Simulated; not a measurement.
# Thermal expansion of Sc

Sc in the hexagonal space group P6₃/mmc, a = 3.278 Å and c = 5.080 Å. Computed with PBEsol phonons from the program in the quasi-harmonic approximation.

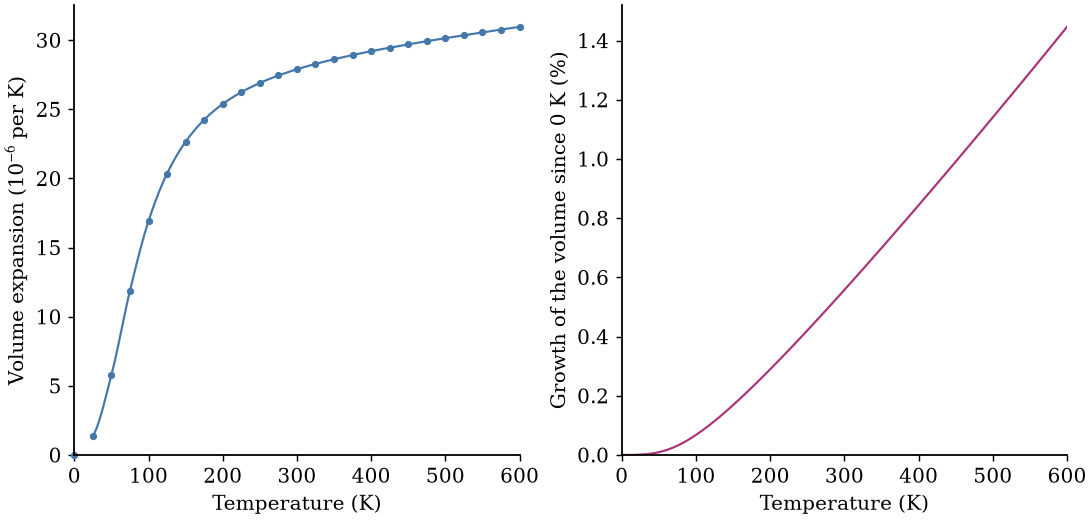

At 300 K the volume grows by 27.9 × 10⁻⁶ per kelvin. From 0 to 600 K the volume grows by 1.45 % in all. These are quasi-harmonic values: phonons at several volumes, no other anharmonic effects.

Run time: 60 s on 8 threads of Arm Neoverse V1, shared host (DFPT phonons, PBEsol, Sc, 2 atoms, k-mesh 15×15×8, cutoff 420 eV, q-mesh 3×3×2).
